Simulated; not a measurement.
## Band extrema and thermoelectric coefficients of BN

Wanted: the gap, valleys, effective masses and constant-relaxation-time transport of BN.

Main program and level: unnamed code; DFT LDA, scalar-relativistic, plane waves, norm-conserving pseudopotentials.

## (1) Starting point

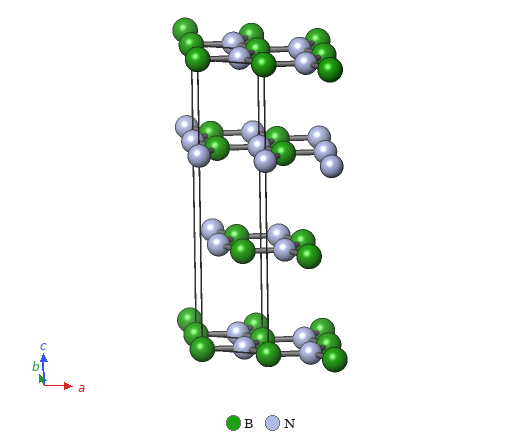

Start, viewed slightly off an axis; boron green, nitrogen light blue. 2×2×1 cells are drawn. This picture shows the conventional cell, with its axes. Bonds to atoms that aren't drawn are left out. Some periodic images of atoms are drawn too.

As a file:

```cif
data_structure
_symmetry_space_group_name_H-M 'R3m:H'
_symmetry_Int_Tables_number 160
_cell_length_a 2.5022
_cell_length_b 2.5022
_cell_length_c 10.1188
_cell_angle_alpha 90.000
_cell_angle_beta 90.000
_cell_angle_gamma 120.000
_cell_volume 54.87
loop_
_atom_site_label
_atom_site_type_symbol
_atom_site_symmetry_multiplicity
_atom_site_Wyckoff_symbol
_atom_site_fract_x
_atom_site_fract_y
_atom_site_fract_z
_atom_site_occupancy
B1 B 3 a 0.00000 0.00000 0.00033 1
N1 N 3 a 0.66667 0.33333 0.00057 1
```

## (2) A first look on a coarse mesh

A cheap first run: it tells metal from semiconductor and sets the mesh and the occupations of what follows.

Contents of input.yaml:

```yaml
crystal:
  lattice:
    - [1.251122, 0.722335, 3.372934]
    - [-1.251122, 0.722335, 3.372934]
    - [0.0, -1.444671, 3.372934]
  atoms:
    - { symbol: B, position: [0.000329, 0.000329, 0.000329] }
    - { symbol: "N", position: [0.667238, 0.667238, 0.667238] }
kpoints:
  mp_grid: { grid: [9, 9, 9] }
hamiltonian:
  xc: lda
  pseudopotentials: { kind: nc }
scf:
  occupations: { method: gaussian, width: 0.1 }
output:
  forces: true
  stress: true
  eigenvalues: true
```

Launch:

```
dft run input.yaml --threads 4 --pin off --max-ram 9216MiB --backend cpu --events-out ev --progress --plain --runs-dir out
```

Numbers of over 12 decimals in the logs are rounded to 6 here.

The program printed:

```text
basis.fft_grid_basis auto: the FFT boxes are laid along the combinations [[1, 0, -1], [0, 1, -1], [0, 0, 1]] of the cell's own vectors, 2.502, 2.502 and 3.669 Å long. The dense box has 30×30×45 points. Along the cell's own vectors, as sized, it would have 45×45×45, 2.25 times as many. Of the 6 symmetry operations that the crystal satisfies within crystal.symmetry.tolerance (time reversal apart; of a slab, those that  [...]
Engine: dft, x86_64-unknown-linux-gnu
Pseudopotentials: kind: nc
Pseudopotential: B, nc, valence charge 3, recommended cutoff 1034.032677 eV (normal), B.nc.paw (PseudoDojo's, or run here from an input of PseudoDojo's)
Pseudopotential: N, nc, valence charge 5, recommended cutoff 1142.878222 eV (normal), N.nc.paw (PseudoDojo's, or run here from an input of PseudoDojo's)
Functional definition: SPW92
  exchange = slater_x
  correlation = pw_c
Crystal: 2 atoms, lattice volume = 18.289 Å³
Basis set: ecut = 1142.878222 eV, 1579 PW (Γ), FFT grids on a1−a3, a2−a3, a3
Bands: 8, of which v1, the nominal top of the filled ones, is band 4 counted from 1 (3 counted from 0)
Symmetry: 6 space group operations
Space group: R3m (ITA 160), of the structure as read, at distance tolerance 2.6e-5 Å
k-points: 85 of 729 (time reversal used)
Non-local potential: B, projectors of the file, l = 0: 2, l = 1: 2
Non-local potential: N, projectors of the file, l = 0: 2, l = 1: 2
Initial density: superposition of atomic densities (chi_scale 0.1, normalization cell, long waves kept (reshape's long-wave potential 0.01 eV rms))
Initial wavefunctions: pseudopotential atomic-orbital guess
Functional: x = slater, c = lda
SCF iter   1: F=—  HF=-366.721011 eV  |F-HF|=—  |Δ(HF+E_count)|=         —  Δρ=1.51e-1  dr2=4.05e0  ethr=3.10e-3  ⟨swp⟩=6.2  Hψ=5916  notcnv=0
preconditioner: auto → none  [insulator: Δε(μ)=5.763 eV  Ē_g=19.706 eV  σ=0.100 eV  W_gap=1.00  n_scr=2 (ndim 8)  ℏωp=24.6 eV  f_vac=0.000  D(μ)=0.00/eV (n_scr^D=0)  ε∞_Penn≈2.6]
SCF iter   2: F=—  HF=-365.370755 eV  |F-HF|=—  |Δ(HF+E_count)|=    1.35e0  Δρ=6.89e-2  dr2=4.83e-1  ethr=3.10e-3  ⟨swp⟩=3.1  Hψ=2376  notcnv=0
SCF iter   3: F=—  HF=-365.225585 eV  |F-HF|=—  |Δ(HF+E_count)|=   1.45e-1  Δρ=2.19e-2  dr2=5.26e-2  ethr=3.10e-3  ⟨swp⟩=3.2  Hψ=1687  notcnv=0
SCF iter   4: F=—  HF=-365.209975 eV  |F-HF|=—  |Δ(HF+E_count)|=   1.56e-2  Δρ=7.51e-3  dr2=5.51e-3  ethr=6.58e-4  ⟨swp⟩=1.8  Hψ=1150  notcnv=0
SCF iter   5: F=—  HF=-365.208552 eV  |F-HF|=—  |Δ(HF+E_count)|=   1.42e-3  Δρ=9.25e-4  dr2=9.11e-5  ethr=6.88e-5  ⟨swp⟩=2.1  Hψ=1028  notcnv=0
SCF iter   6: F=—  HF=-365.208531 eV  |F-HF|=—  |Δ(HF+E_count)|=   2.04e-5  Δρ=9.93e-5  dr2=1.07e-6  ethr=1.14e-6  ⟨swp⟩=1.9  Hψ=977  notcnv=0
SCF iter   7: F=-365.208531 eV  HF=-365.208531 eV  |F-HF|=1.68e-10  |Δ(HF+E_count)|=   1.08e-7  Δρ=7.60e-6  dr2=2.85e-9  ethr=1.25e-9  ⟨swp⟩=7.9  Hψ=4309  notcnv=0
SCF 1 converged in 7 iterations: F = -365.208531 eV  dr2 = 2.85e-9
SCF converged after 7 iterations
Free energy (F): -365.208531 eV
Harris-Foulkes:  -365.208531 eV  (|F-HF|=1.68e-10)
Internal energy: -365.208531 eV  (E = F + TS)
E sigma→0 (E₀):  -365.208531 eV
Fermi energy:    6.385794 eV
--- Per-component energies (eV) ---
  E_band       = -22.240910
  E_kinetic    = 255.676444
  E_local      = -340.690226  (includes V_loc(G=0)·N_el)
  E_nonlocal   = -31.827968
  E_hartree    = 113.917819
  E_xc         = -117.099571
  E_vxc        = -133.235024  (∫ρ·V_xc dr)
  E_ewald      = -245.185030
  E_smearing   = -0.000000  (= −TS)
  E_closure    = -0.000000  (closes the sum)
  Σ components = -365.208531   (vs F -365.208531, Δ=0.00e0)
--- Forces (eV/Å), atoms counted from 1 ---
  atom   1  B      0.00000000    -0.00000000     0.00272382
  atom   2  N     -0.00000000     0.00000000    -0.00270175
  max |Σ_I F_I| component: 2.21e-5 eV/Å
--- Stress (GPa, compression-positive) ---
       -5.783167      -0.000000       0.000000
        0.000000      -5.783167      -0.000000
        0.000000      -0.000000      -0.964390
  P = ⅓ Tr σ = -4.1769 GPa (-41.769 kbar)
--- Band table (eV; the first three rows and the last of 85) ---
  k-point 0: bands = ["-13.2847", "0.0671", "2.9694", "2.9694", "9.1531", "15.9396", "15.9396", "17.2167"]
  k-point 1: bands = ["-13.0399", "0.3310", "2.0156", "2.5286", "9.6341", "15.8209", "16.4281", "16.9669"]
  k-point 2: bands = ["-12.3309", "-0.1668", "1.1111", "1.5904", "10.8370", "14.4303", "15.6910", "19.5858"]
  k-point 84: bands = ["-12.7747", "-1.6247", "2.0151", "2.5078", "13.9272", "15.5998", "16.8964", "17.3880"]
```

The job ended after 2.5 s (4 threads of AMD EPYC (Zen 3), shared host; peak memory 0.34 GiB; 7.7 s of CPU time).

Numbers from this step:

```
free energy                         : -365.2085 eV
pressure                            : -4.177 GPa
energy per atom                     : -182.6043 eV
volume per atom                     : 9.145 Å³/atom
VBM k                               : 0, 0.3333, -0.3333
CBM k                               : 0, 0.4444, -0.4444
gap on the ground-state mesh        : 4.231 eV
direct gap on the ground-state mesh : 4.587 eV
```

The cell starts stretched (-4.2 GPa), and the mesh shows a gap of 4.23 eV.

## (3) Relaxation

Gaps and masses hang on the geometry, which is therefore relaxed at this level first.

input.yaml, the sections that differ from step 2:

```yaml
kpoints:
  mp_grid: { grid: [12, 12, 12] }
scf:
  occupations: { method: gaussian, width: 0.02 }
relax:
  adjacent_minimum: "off"
  f_tol: 0.005
  max_steps: 80
  cell: { stress_tol: 0.05 }
# crystal, hamiltonian, output: as in step 2
```

The program printed:

```text
[...]
Crystal: 2 atoms, lattice volume = 18.289 Å³
Basis set: ecut = 1142.878222 eV, 1579 PW (Γ), FFT grids on a1−a3, a2−a3, a3
Bands: 8, of which v1, the nominal top of the filled ones, is band 4 counted from 1 (3 counted from 0)
Symmetry: 6 space group operations
[...]
k-points: 189 of 1728 (time reversal used)
[...]
SCF iter   1: F=—  HF=-366.720969 eV  |F-HF|=—  |Δ(HF+E_count)|=         —  Δρ=1.51e-1  dr2=4.05e0  ethr=3.10e-3  ⟨swp⟩=6.2  Hψ=13623  notcnv=0
[...]
SCF iter   7: F=-365.208527 eV  HF=-365.208527 eV  |F-HF|=2.29e-10  |Δ(HF+E_count)|=   1.24e-7  Δρ=7.10e-6  dr2=2.48e-9  ethr=1.25e-9  ⟨swp⟩=7.2  Hψ=9314  notcnv=0
SCF 1 converged in 7 iterations: F = -365.208527 eV  dr2 = 2.48e-9
relax step   1: F+E_penalty+E_count = -365.20852720 eV  Δ(F+E_penalty+E_count) = +0.000e0 eV  max|allowed force component| = 2.703e-3 eV/Å  Δτ_max = 0.0000 Å  P = -4.177 GPa  Ω = 18.289 Å³  (7 SCF iters, dr2 threshold 1.00e-7 eV, accepted)
Crystal: 2 atoms, lattice volume = 17.877 Å³
Basis set: ecut = 1142.878222 eV, 1513 PW (Γ), FFT grids on a1−a3, a2−a3, a3
[...]
iter 1 solved again at ethr=4.99e-5 eV; its pass at ethr=3.10e-3 eV (dr2=3.99e-3 eV) is discarded
[...]
SCF iter   5: F=-365.213159 eV  HF=-365.213159 eV  |F-HF|=1.04e-8  |Δ(HF+E_count)|=   2.26e-7  Δρ=1.10e-5  dr2=1.55e-8  ethr=2.50e-9  ⟨swp⟩=7.0  Hψ=8816  notcnv=0
SCF 2 converged in 5 iterations: F = -365.213159 eV  dr2 = 1.55e-8
relax step   2: F+E_penalty+E_count = -365.21315885 eV  Δ(F+E_penalty+E_count) = -4.632e-3 eV  max|allowed force component| = 4.512e-3 eV/Å  Δτ_max = 0.0001 Å  P = -1.696 GPa  Ω = 17.877 Å³  energy of the carried Pulay correction = +4.226e-5 eV  (5 SCF iters, dr2 threshold 2.00e-7 eV, accepted)
Crystal: 2 atoms, lattice volume = 17.329 Å³
Basis set: ecut = 1142.878222 eV, 1505 PW (Γ), FFT grids on a1−a3, a2−a3, a3
[...]
SCF iter   5: F=-365.214815 eV  HF=-365.214815 eV  |F-HF|=4.72e-9  |Δ(HF+E_count)|=   5.42e-7  Δρ=1.02e-5  dr2=8.73e-9  ethr=2.50e-9  ⟨swp⟩=7.1  Hψ=8988  notcnv=0
SCF 3 converged in 5 iterations: F = -365.214815 eV  dr2 = 8.73e-9
relax step   3: F+E_penalty+E_count = -365.21481485 eV  Δ(F+E_penalty+E_count) = -1.656e-3 eV  max|allowed force component| = 2.782e-3 eV/Å  Δτ_max = 0.0005 Å  P = +0.412 GPa  Ω = 17.329 Å³  energy of the carried Pulay correction = +9.991e-5 eV  (5 SCF iters, dr2 threshold 2.00e-7 eV, accepted)
[...]
relax step   4: F+E_penalty+E_count = -365.21486232 eV  Δ(F+E_penalty+E_count) = -4.747e-5 eV  max|allowed force component| = 8.502e-4 eV/Å  Δτ_max = 0.0001 Å  P = +0.131 GPa  Ω = 17.316 Å³  energy of the carried Pulay correction = +1.013e-4 eV  (3 SCF iters, dr2 threshold 2.00e-7 eV, accepted)
[...]
relax step   5: F+E_penalty+E_count = -365.21486977 eV  Δ(F+E_penalty+E_count) = -7.448e-6 eV  max|allowed force component| = 2.328e-4 eV/Å  Δτ_max = 0.0001 Å  P = -0.006 GPa  Ω = 17.306 Å³  energy of the carried Pulay correction = +1.024e-4 eV  (3 SCF iters, dr2 threshold 1.14e-7 eV, accepted)
[...]
SCF iter   4: F=-365.214821 eV  HF=-365.214821 eV  |F-HF|=2.10e-12  |Δ(HF+E_count)|=   2.23e-9  Δρ=3.01e-7  dr2=2.33e-12  ethr=1.00e-12  ⟨swp⟩=5.9  Hψ=7291  notcnv=0
SCF 6 converged in 4 iterations: F = -365.214821 eV  dr2 = 2.33e-12
relax step   6: F+E_penalty+E_count = -365.21482053 eV  Δ(F+E_penalty+E_count) = +4.924e-5 eV  max|allowed force component| = 2.295e-4 eV/Å  Δτ_max = 0.0000 Å  P = -0.019 GPa  Ω = 17.306 Å³  stress off target by 1.90e-2 GPa  SCF on the basis re-selected at this cell (its energy is not comparable with the rows above)  (4 SCF iters)
basis re-selected at this cell: Δ(F+E_penalty+E_count) = +4.924e-5 eV, ΔP = -0.013 GPa vs the last step (what re-selecting the basis moved, of the pressure what is left beyond the Pulay correction that the steps carried, after the strain that the cell walked since its last selection, with what the two solves' SCF thresholds leave and, on support functions, any second-order correction that the steps lacked; it is no measure of the basis error at this ecutwfc). The dense FFT grid was sized anew with the basis: this SCF ran on 30×30×40 points, the steps before it on 30×30×45, so part of this shift can come from that change (see relax.cell in the input reference). [rest of the remark cut]
SCF converged after 4 iterations
Free energy (F): -365.214821 eV
[...]
Internal energy: -365.214821 eV  (E = F + TS)
E sigma→0 (E₀):  -365.214821 eV
Fermi energy:    6.871258 eV
[...]
--- Forces (eV/Å), atoms counted from 1 ---
  atom   1  B      0.00000000    -0.00000000     0.00022885
  atom   2  N      0.00000000     0.00000000    -0.00023005
  max |Σ_I F_I| component: 1.20e-6 eV/Å
--- Stress (GPa, compression-positive) ---
       -0.019013      -0.000000      -0.000000
       -0.000000      -0.019013      -0.000000
        0.000000      -0.000000      -0.018068
  P = ⅓ Tr σ = -0.0187 GPa (-0.187 kbar)
--- Band table (eV; the first three rows and the last of 189) ---
[...]
--- Relaxed structure (5 steps of the walk, 5 accepted, 1 SCFs on fresh bases) ---
  F+E_penalty+E_count = -365.21482053 eV   max|allowed force component| = 2.295e-4 eV/Å   (the final SCF, on the basis selected at the relaxed cell)
  cell:  # Å, volume = 17.3058 Å³
    - [1.244415, 0.718463, 3.226051]
    - [-1.244415, 0.718463, 3.226051]
    - [0, -1.436926, 3.226051]
  atoms:
    - { symbol: B, position: [0.000261626, 0.000261626, 0.000261626] }
    - { symbol: N, position: [0.667305, 0.667305, 0.667305] }
```

Elapsed: 31 s, on 4 threads; peak memory 0.47 GiB.

Step by step:

```
step  energy less that of the first step (eV)  largest force component (eV/Å)  pressure (GPa)  volume (Å³)
   1                                   0.0000                          0.0027           -4.18        18.29
   2                                  -0.0046                          0.0045           -1.70        17.88
   3                                  -0.0063                          0.0028            0.41        17.33
   4                                  -0.0063                          0.0008            0.13        17.32
   5                                  -0.0063                          0.0002           -0.01        17.31
  6*                                  -0.0063                          0.0002           -0.02        17.31
```

Relaxation steps marked * repeat the geometry before them on a plane-wave basis chosen anew for their cell, so energy and pressure can jump there.

Forces are held to the 6 operations that the run works with; a distortion that breaks them can't arise in this run.

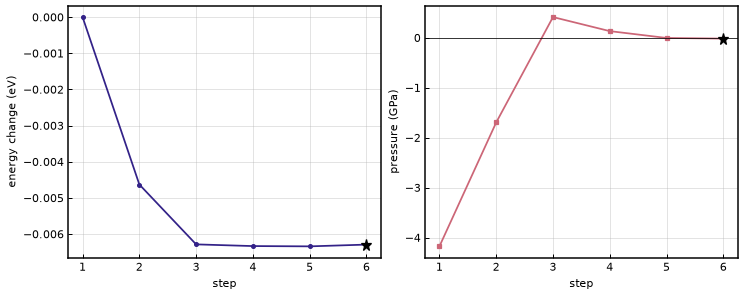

Energy and pressure along the relaxation. Stars mark steps on a basis chosen anew.

| conventional cell, symmetrised | before | after | change |
| --- | --- | --- | --- |
| a (Å) | 2.502 | 2.489 | -0.5 % |
| b (Å) | 2.502 | 2.489 | -0.5 % |
| c (Å) | 10.119 | 9.678 | -4.4 % |
| volume (Å³/atom) | 9.14 | 8.65 | -5.4 % |

Final coordinates:

```cif
data_structure
_symmetry_space_group_name_H-M 'P 1'
_symmetry_Int_Tables_number 1
_cell_length_a 3.5316
_cell_length_b 3.5316
_cell_length_c 3.5316
_cell_angle_alpha 41.264
_cell_angle_beta 41.264
_cell_angle_gamma 41.264
_cell_volume 17.31
loop_
_atom_site_label
_atom_site_type_symbol
_atom_site_fract_x
_atom_site_fract_y
_atom_site_fract_z
_atom_site_occupancy
B1 B 0.00026 0.00026 0.00026 1
N2 N 0.66731 0.66731 0.66731 1
```

This step gave:

```
free energy                         : -365.2148 eV
pressure                            : -0.01870 GPa
energy per atom                     : -182.6074 eV
volume per atom                     : 8.653 Å³/atom
VBM k                               : 0, 0.25, -0.3333
CBM k                               : 0, -0.5, -0.5
gap on the ground-state mesh        : 4.064 eV
direct gap on the ground-state mesh : 4.638 eV
```

The relaxation ends with a largest force component of 2.3e-4 eV/Å and a pressure of -0.02 GPa.

## (4) Tight relaxation

The runs that follow take small differences, which need a base closer to rest than an ordinary relaxation gives.

input.yaml, the sections that differ from step 3:

```yaml
crystal:
  lattice:
    - [1.2444146746, 0.718462988, 3.2260509342]
    - [-1.2444146746, 0.718462988, 3.2260509342]
    - [0.0, -1.4369264542, 3.2260508277]
  atoms:
    - { symbol: B, position: [0.0002616261, 0.0002616261, 0.0002616261] }
    - { symbol: "N", position: [0.6673053739, 0.6673053739, 0.6673053739] }
scf:
  occupations: { method: fixed }
relax:
  adjacent_minimum: "off"
  f_tol: 0.001
  max_steps: 60
  cell: { stress_tol: 0.01 }
# kpoints, hamiltonian, output: as in step 3
```

The program printed:

```text
[...]
Crystal: 2 atoms, lattice volume = 17.306 Å³
Basis set: ecut = 1142.878222 eV, 1505 PW (Γ), FFT grids on a1−a3, a2−a3, a3
Bands: 8, of which v1, the nominal top of the filled ones, is band 4 counted from 1 (3 counted from 0)
Symmetry: 6 space group operations
[...]
k-points: 189 of 1728 (time reversal used)
[...]
--- Band table (eV; the first three rows and the last of 189) ---
[...]
--- Relaxed structure (3 steps of the walk, 3 accepted, 1 SCFs on fresh bases) ---
[...]
cell:  # Å, volume = 17.2949 Å³
    - [1.244393, 0.718450, 3.224132]
    - [-1.244393, 0.718450, 3.224132]
    - [0, -1.436901, 3.224132]
  atoms:
    - { symbol: B, position: [0.000260916, 0.000260916, 0.000260916] }
    - { symbol: N, position: [0.667306, 0.667306, 0.667306] }
[key lines of the parts left out:]
SCF converged after 3 iterations
Free energy (F): -365.214821 eV
Fermi energy:    4.846722 eV
P = ⅓ Tr σ = 0.0008 GPa (0.008 kbar)
```

The job ended after 19 s (4 threads; peak memory 0.46 GiB).

Little changed from the start: no atom moved by 0.005 Å and no cell edge by 0.1 %.

This step gave:

```
pressure                     : 8.07e-4 GPa
volume per atom              : 8.647 Å³/atom
gap on the ground-state mesh : 4.062 eV
```

## (5) Bands over the whole zone

A mesh of 18×18×18 points at fixed density shows where the extrema lie and feeds the interpolation.

Contents of input.yaml:

```yaml
crystal:
  lattice:
    - [1.2443927207, 0.718450313, 3.2241317688]
    - [-1.2443927207, 0.718450313, 3.2241317688]
    - [0.0, -1.4369011039, 3.2241316623]
  atoms:
    - { symbol: B, position: [0.0002609157, 0.0002609157, 0.0002609157] }
    - { symbol: "N", position: [0.6673060843, 0.6673060843, 0.6673060843] }
kpoints:
  mp_grid: { grid: [12, 12, 12] }
  band_path:
    path:
      - [[0.0, 0.0, 0.0], [-0.5, -0.5, -0.5], [-0.5, -0.19977039, -0.80022961]]
      - [[-0.19977039, 0.19977039, -0.5], [0.0, 0.0, -0.5], [0.0, 0.0, 0.0], [0.0, 0.3498852, -0.3498852]]
      - [[-0.3498852, 0.0, -0.6501148], [-0.5, 0.0, -0.5], [0.0, 0.0, 0.0]]
    npoints: 8
hamiltonian:
  xc: lda
  pseudopotentials: { kind: nc }
scf:
  occupations: { method: gaussian, width: 0.01 }
  n_extra_bands: 8
output:
  eigenvalues: true
  boltztrap: { nscf_kmesh: [18, 18, 18] }
checkpoint:
  read: start.run
  write: ck
  compress: false
  write_wavefunctions: false
  write_every: 100000
```

The program printed:

```text
[...]
Crystal: 2 atoms, lattice volume = 17.295 Å³
Basis set: ecut = 1142.878222 eV, 1505 PW (Γ), FFT grids on a1−a3, a2−a3, a3
Bands: 12, of which v1, the nominal top of the filled ones, is band 4 counted from 1 (3 counted from 0)
Symmetry: 6 space group operations
[...]
k-points: 189 of 1728 (time reversal used)
[...]
SCF iter   2: F=-365.214821 eV  HF=-365.214821 eV  |F-HF|=2.90e-12  |Δ(HF+E_count)|=   1.62e-9  Δρ=3.52e-7  dr2=6.54e-12  ethr=1.00e-12  ⟨swp⟩=5.7  Hψ=8572  notcnv=0
SCF 1 converged in 2 iterations: F = -365.214821 eV  dr2 = 6.54e-12
NSCF: frozen V_eff on 59 k-points
[...]
SCF converged after 2 iterations
Free energy (F): -365.214821 eV
[...]
Internal energy: -365.214821 eV  (E = F + TS)
E sigma→0 (E₀):  -365.214821 eV
Fermi energy:    6.877786 eV
[...]
--- Band table (eV; the first three rows and the last of 189) ---
  k-point 0: bands = [-12.8566, 0.8227, 3.5752, 3.5752, 10.0457, 16.6711, 16.6711, 18.0572, ... 4 higher]
  k-point 1: bands = [-12.7154, 0.9662, 3.0134, 3.3130, 10.3305, 16.6012, 17.2701, 17.5872, ... 4 higher]
  k-point 2: bands = [-12.2992, 1.3691, 1.6199, 2.6747, 11.0795, 16.2270, 16.5865, 18.8955, ... 4 higher]
  k-point 188: bands = [-12.4704, -1.6714, 3.5486, 3.5486, 15.2507, 16.5698, 16.5698, 17.7398, ... 4 higher]
```

It took 17 s on 4 threads; peak memory 0.51 GiB.

Electronic bands along the path, in eV, zero at the Fermi level of the run; v1 is the highest filled band, c1 the lowest empty one:

| point | v2 | v1 | c1 | c2 |
| --- | --- | --- | --- | --- |
| Γ | -3.30 | -3.30 | 3.17 | 9.79 |
| T | -3.33 | -3.33 | 8.37 | 9.69 |
| H2 | -8.85 | -2.55 | 2.77 | 10.29 |
| jump to H0 | -8.85 | -2.55 | 2.77 | 10.29 |
| L | -6.14 | -2.57 | 3.25 | 8.19 |
| Γ | -3.30 | -3.30 | 3.17 | 9.79 |
| S0 | -9.03 | -2.19 | 2.52 | 10.25 |
| jump to S2 | -9.03 | -2.19 | 2.52 | 10.25 |
| F | -6.22 | -3.32 | 2.03 | 8.09 |
| Γ | -3.30 | -3.30 | 3.17 | 9.79 |

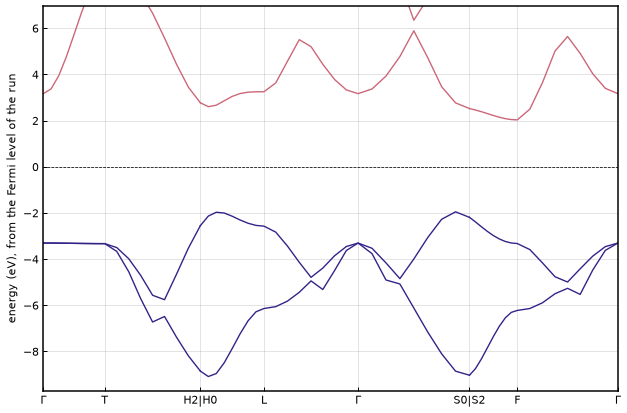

Electronic bands along the path; lines of filled and empty bands in two colours.

On this path the gap is indirect, 3.98 eV, with the valence top between Γ and S0 and the conduction bottom at F. The least direct gap is 4.64 eV.

(Part 1 of 3 ends here.)

[Launcher and loader lines and one remark on files are left out of these logs.]

[Logs are printed without paths, hosts, clocks, repeated set-up lines and the standing remarks that a program may print on its own settings, such as how far it seeks lower states.]

[Hosts, paths, dates, database ids (printed as entryN), source tags and the programs' standing remarks are cut or masked in the printed files.]
